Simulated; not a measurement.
**Single-point calculation, with input and output: Ti₅Al₂C₃**

System: Ti₅Al₂C₃ (10 atoms in the cell).
Method: DFT PBE, scalar-relativistic, plane waves, PAW, no spin polarisation.

The structure derives from a Materials Project entry. Figures and captions count atoms from 1; the log counts them from 0 in places.

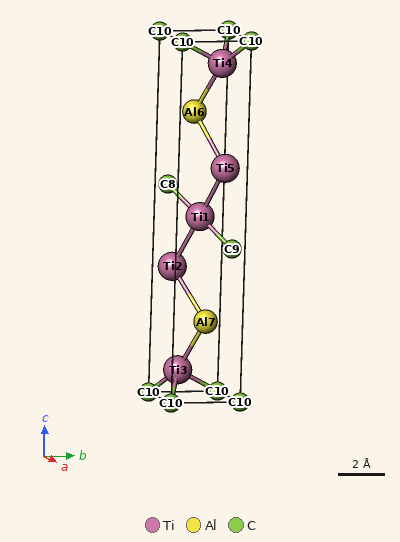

Figure 1. The input geometry (ball-and-stick view of the cell of the calculation, seen slightly off an axis; atoms are numbered from 1 in the order of the input).

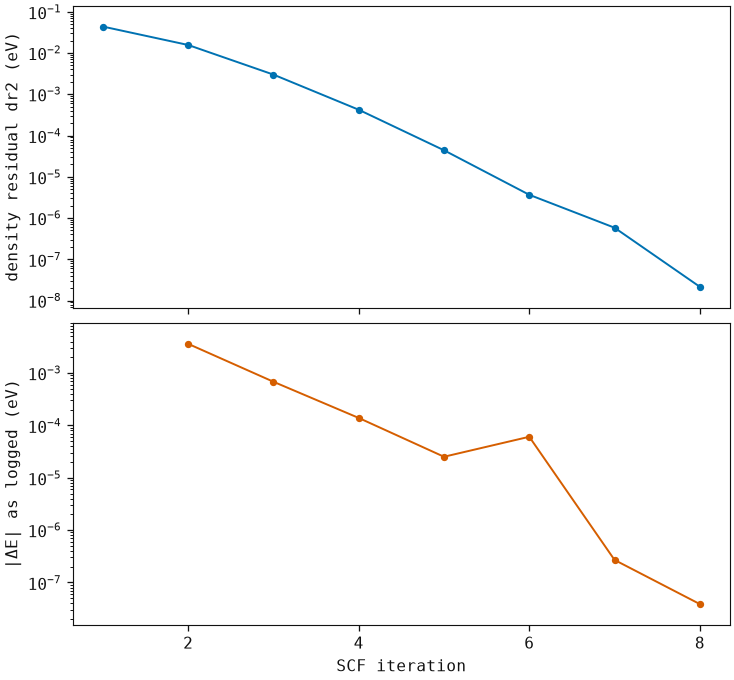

Figure 2. Convergence of the self-consistent field: density residual dr2 and size of the energy change against the SCF iteration. The residual falls at every step.

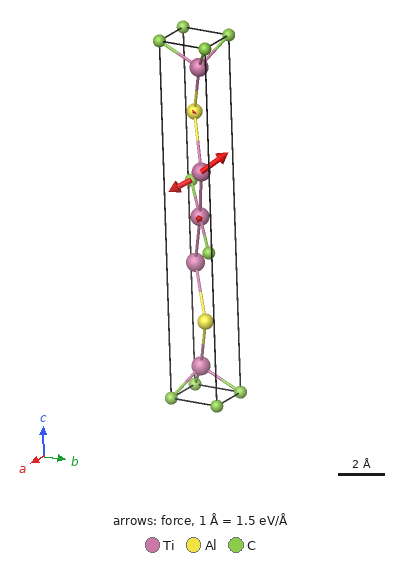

Figure 3. Forces on the atoms as red arrows (ball-and-stick view of the cell of the calculation, seen slightly off an axis); the smallest are left out. The largest act on Ti5 (2.23 eV/Å); C8 (1.70 eV/Å). Atoms are counted from 1 in the order of the input and aren't labelled in the picture. The geometry is not a stationary point of this energy.

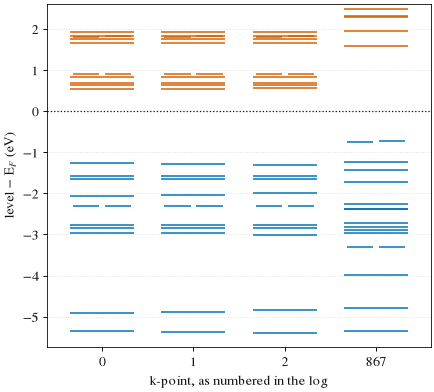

Figure 4. Kohn–Sham levels near the Fermi level (dotted) at the few k-points that the log prints; levels within 0.02 eV of each other stand side by side. The system is metallic on the full mesh.

The input that produced these results follows, with the program's output.

Input:
```yaml
crystal:
  lattice:
    - [-1.5365681492, 2.6614141037, 0.0]
    - [-3.0731362984, 0.0, 0.0]
    - [-1.5365681492, 0.8871380346, 16.2062720596]
  atoms:
    - { symbol: Ti, position: [0.5, 0.5, 0.5] }
    - { symbol: Ti, position: [0.215194, 0.215194, 0.354418] }
    - { symbol: Ti, position: [0.309849, 0.309849, 0.070453] }
    - { symbol: Ti, position: [0.690151, 0.690151, 0.929547] }
    - { symbol: Ti, position: [0.826270687, 0.7347484945, 0.6428534854] }
    - { symbol: Al, position: [0.403902, 0.403902, 0.788294] }
    - { symbol: Al, position: [0.596098, 0.596098, 0.211706] }
    - { symbol: C, position: [0.139978, 0.139978, 0.580066] }
    - { symbol: C, position: [0.860022, 0.860022, 0.419934] }
    - { symbol: C, position: [0.0, 0.0, 0.0] }
basis:
  ecutwfc: 500
  fft_grid_basis: typed
kpoints:
  mp_grid: { grid: [12, 12, 12] }
hamiltonian:
  xc: pbe
scf:
  occupations: { method: gaussian, width: 0.05 }
output:
  forces: true
  stress: true
  eigenvalues: true
  bader: true
  write_density: true
  volumetric_format: npy
```

Command:
```bash
dft run input.yaml --threads 2 --pin off --max-ram 4096MiB --backend cpu --events-out ev --progress --plain --runs-dir out
```

What the program printed:
```
Engine: dft, x86_64-unknown-linux-gnu
Pseudopotentials: kind: paw
Pseudopotential: Ti, paw, valence charge 12, recommended cutoff 420 eV (normal), Ti.paw
Pseudopotential: Al, paw, valence charge 3, recommended cutoff 420 eV (normal), Al.paw
Pseudopotential: C, paw, valence charge 4, recommended cutoff 420 eV (normal), C.paw
Functional definition: PBE
  parameter kappa = 0.804
  parameter beta = 0.06672455060314922
  exchange = pbe_x(kappa = kappa, mu = beta*pi^2/3)
  correlation = pbe_c(beta = beta)
Crystal: 10 atoms, lattice volume = 132.549 Å³
Basis set: ecut = 500 eV, 3413 PW (Γ), exchange–correlation on 48×48×240 points (8 copies of the dense FFT grid, shifted against one another)
Bands: 49, of which v1, the nominal top of the filled ones, is band 39 counted from 1 (38 counted from 0)
Symmetry: 1 space group operations
Space group: P1 (ITA 1), of the structure as read, at distance tolerance 5.1e-5 Å
k-points: 868 of 1728 (time reversal used)
Non-local potential: Ti, projectors of the file, l = 0: 3, l = 1: 2, l = 2: 3, l = 3: 1
Non-local potential: Al, projectors of the file, l = 0: 2, l = 1: 2, l = 2: 1
Non-local potential: C, projectors of the file, l = 0: 2, l = 1: 2, l = 2: 1
PAW form: soft (Blöchl's): semilocal exchange-correlation on the pseudo side does not see the compensation charge
PAW one-centre angular grid: Ti, 590 points (default); XC on 64 Gauss nodes
PAW one-centre angular grid: Al, 110 points (default); XC on 64 Gauss nodes
PAW one-centre angular grid: C, 110 points (default); XC on 64 Gauss nodes
Initial density: superposition of atomic densities (neutral atoms: chi_scale 0, normalization atom), corrected by the library's trained network
Initial wavefunctions: pseudopotential atomic-orbital guess
Functional: x = pbe(κ = 0.804, μ = 0.2195149727645171), c = pbe(β = 0.06672455060314922)
SCF iter   1: F=—  HF=-14333.564046 eV  |F-HF|=—  |Δ(HF+E_count)|=         —  Δρ=3.62e-3  dr2=4.36e-2  ethr=1.77e-3  ⟨swp⟩=5.4  Hψ=169997  notcnv=0  defer=371
preconditioner: auto → Kerker (q_TF=auto, 2.498 Å⁻¹)  [metal: Δε(μ)=0.000 eV  Ē_g=5.697 eV  σ=0.050 eV  W_gap=0.00  n_scr=36 (ndim 8)  ℏωp=19.9 eV  f_vac=0.000  D(μ)=4.42/eV (n_scr^D=36)]
SCF iter   2: F=—  HF=-14333.560430 eV  |F-HF|=—  |Δ(HF+E_count)|=   3.62e-3  Δρ=1.56e-3  dr2=1.56e-2  ethr=5.60e-5  ⟨swp⟩=1.7  Hψ=52902  notcnv=0  defer=2209
SCF iter   3: F=—  HF=-14333.559748 eV  |F-HF|=—  |Δ(HF+E_count)|=   6.83e-4  Δρ=5.09e-4  dr2=2.99e-3  ethr=1.99e-5  ⟨swp⟩=1.3  Hψ=39265  notcnv=0  defer=2209
SCF iter   4: F=—  HF=-14333.559609 eV  |F-HF|=—  |Δ(HF+E_count)|=   1.39e-4  Δρ=2.00e-4  dr2=4.21e-4  ethr=3.84e-6  ⟨swp⟩=1.5  Hψ=39742  notcnv=0  defer=2209
SCF iter   5: F=—  HF=-14333.559584 eV  |F-HF|=—  |Δ(HF+E_count)|=   2.52e-5  Δρ=7.11e-5  dr2=4.39e-5  ethr=5.39e-7  ⟨swp⟩=2.1  Hψ=47157  notcnv=0  defer=2209
SCF iter   6: F=—  HF=-14333.559523 eV  |F-HF|=—  |Δ(HF+E_count)|=   6.07e-5  Δρ=2.44e-5  dr2=3.66e-6  ethr=5.63e-8  ⟨swp⟩=1.8  Hψ=43727  notcnv=0  defer=2213
SCF iter   7: F=—  HF=-14333.559523 eV  |F-HF|=—  |Δ(HF+E_count)|=   2.69e-7  Δρ=8.79e-6  dr2=5.83e-7  ethr=4.69e-9  ⟨swp⟩=2.0  Hψ=50616  notcnv=0  defer=2213
SCF iter   8: F=-14333.559523 eV  HF=-14333.559523 eV  |F-HF|=1.64e-8  |Δ(HF+E_count)|=   3.86e-8  Δρ=2.93e-6  dr2=2.16e-8  ethr=1.28e-10  ⟨swp⟩=10.0  Hψ=163029  notcnv=0
SCF 1 converged in 8 iterations: F = -14333.559523 eV  dr2 = 2.16e-8
  greatest PAW one-centre occupation: 0.999 electrons in one spin orbital (limit 2), on the Ti atom at site 0 (counted from 0), in its partial waves of l = 0
SCF converged after 8 iterations
Free energy (F): -14333.559523 eV
Harris-Foulkes:  -14333.559523 eV  (|F-HF|=1.64e-8)
Internal energy: -14333.553704 eV  (E = F + TS)
E sigma→0 (E₀):  -14333.556613 eV
Entropy (-TS):   -0.005819 eV (-0.582 meV/atom)
Fermi energy:    11.904532 eV
--- Per-component energies (eV) ---
  E_band       = -767.557165
  E_kinetic    = 1680.324606
  E_local      = -7749.374692  (includes V_loc(G=0)·N_el)
  E_nonlocal   = 133.126315
  E_hartree    = 3449.729439
  E_xc         = -717.391601
  E_vxc        = -855.084956  (∫ρ·V_xc dr)
  E_paw        = -6466.549537  (= ΣΔE_a)
  E_vpaw       = -876.004140  (= ΣTr[D̂ρ^β])
  E_aug_tail   = 0.000455  (compensation charges beyond the density's cutoff)
  E_ewald      = -4663.418689
  E_smearing   = -0.005819  (= −TS)
  E_closure    = 0.000000  (closes the sum)
  Σ components = -14333.559523   (vs F -14333.559523, Δ=0.00e0)
--- Forces (eV/Å), atoms counted from 1 ---
  atom   1  Ti     0.11922254     0.13189231    -0.39373414
  atom   2  Ti    -0.00803015    -0.01133197    -0.13446533
  atom   3  Ti     0.00144226     0.00059803     0.04053188
  atom   4  Ti     0.01217851     0.01459322    -0.04828283
  atom   5  Ti    -1.30507675    -1.31319712     1.24894679
  atom   6  Al     0.06232561     0.09280050    -0.11051579
  atom   7  Al     0.00120426     0.00138614     0.00746183
  atom   8  C      1.10951045     1.06595719    -0.73319879
  atom   9  C      0.00286988     0.01137773     0.12359347
  atom  10  C      0.00435350     0.00592511    -0.00035039
  max |Σ_I F_I| component: 1.33e-5 eV/Å
--- Stress (GPa, compression-positive) ---
        1.539900       0.462460      -1.411234
        0.462460       0.681154      -1.310314
       -1.411234      -1.310314       1.735359
  P = ⅓ Tr σ = 1.3188 GPa (13.188 kbar)
--- Band table (eV; the first three rows and the last of 868) ---
  k-point 0: bands = ["-44.6797", "-44.6412", "-44.5964", "-44.5692", "-44.5587", "-21.2260", "-21.1717", "-20.9570", "-20.7888", "-20.7791", "-20.7491", "-20.7272", "-20.7029", "-20.7016", "-20.6931", "-20.6852", "-20.6699", "-20.6614", "-20.6518", "-20.6506", "0.0967", "0.7676", "1.5144", "4.2400", "4.3609", "6.5555", "7.0044", "8.9496", "9.0682", "9.1452", "9.5959", "9.5960", "9.8383", "10.2576", "10.3255", "10.6360", "12.4497", "12.5324", "12.5898", "12.7272", "12.8132", "12.8136", "13.5649", "13.6670", "13.7148", "13.7218", "13.7413", "13.8262", "14.5682"]
  k-point 1: bands = ["-44.6797", "-44.6412", "-44.5964", "-44.5692", "-44.5587", "-21.2260", "-21.1717", "-20.9570", "-20.7888", "-20.7791", "-20.7491", "-20.7272", "-20.7029", "-20.7016", "-20.6931", "-20.6852", "-20.6699", "-20.6614", "-20.6518", "-20.6506", "0.0968", "0.7674", "1.5146", "4.2277", "4.3748", "6.5400", "7.0228", "8.9353", "9.0665", "9.1452", "9.5959", "9.5960", "9.8591", "10.2576", "10.3255", "10.6255", "12.4520", "12.5324", "12.5898", "12.7261", "12.8132", "12.8136", "13.5650", "13.6669", "13.7153", "13.7215", "13.7410", "13.8265", "14.5679"]
  k-point 2: bands = ["-44.6797", "-44.6412", "-44.5964", "-44.5692", "-44.5587", "-21.2260", "-21.1717", "-20.9570", "-20.7888", "-20.7791", "-20.7491", "-20.7272", "-20.7029", "-20.7016", "-20.6931", "-20.6852", "-20.6699", "-20.6614", "-20.6518", "-20.6506", "0.0968", "0.7670", "1.5152", "4.2022", "4.4046", "6.5021", "7.0685", "8.8969", "9.0636", "9.1451", "9.5959", "9.5960", "9.9160", "10.2577", "10.3255", "10.5944", "12.4585", "12.5321", "12.5897", "12.7231", "12.8132", "12.8136", "13.5651", "13.6666", "13.7166", "13.7208", "13.7402", "13.8272", "14.5669"]
  k-point 867: bands = ["-44.6149", "-44.5720", "-44.5560", "-44.5480", "-44.5243", "-21.2040", "-21.1442", "-21.1223", "-21.0906", "-21.0451", "-20.9022", "-20.8684", "-20.8672", "-20.8607", "-20.8142", "-20.8040", "-20.7778", "-20.7659", "-20.7141", "-20.6973", "1.9007", "2.1522", "2.4438", "6.5473", "7.1118", "7.9144", "8.6008", "8.6049", "8.9294", "9.0107", "9.0960", "9.1901", "9.5135", "9.5362", "9.6431", "10.1854", "10.4606", "10.6738", "11.1621", "11.1684", "13.4781", "13.8518", "14.1825", "14.2107", "14.3977", "14.7016", "14.7653", "14.8572", "14.9362"]
--- Bader charges: 10 sites ---
  site symbol  charge [e]  shift [e]
     0     Ti      1.6389     0.0008
     1     Ti      1.3796     0.0001
     2     Ti      1.3473     0.0001
     3     Ti      1.3467     0.0001
     4     Ti      1.3823     0.0008
     5     Al     -0.6967     0.0001
     6     Al     -0.7075     0.0001
     7      C     -1.8628     0.0004
     8      C     -1.8594     0.0003
     9      C     -1.9684     0.0004
  estimated error of the sums over rays = 7.7e-4 e
```

Results in brief:

- outcome: converged
- space group (tolerance 0.01 Å): P1 (1)
- electrons treated: 78
- free energy: −14333.5595 eV
- Fermi energy: 11.905 eV
- gap on the k-point mesh: none (metallic)
- pressure: 1.32 GPa
- largest force (length of the vector): 2.233 eV/Å
- hardware: 2 threads of AMD EPYC (Zen 5), 32 GiB of memory available, shared host
- wall time: 2.1 min (CPU time 4.1 min)
- peak memory: 3.5 GiB
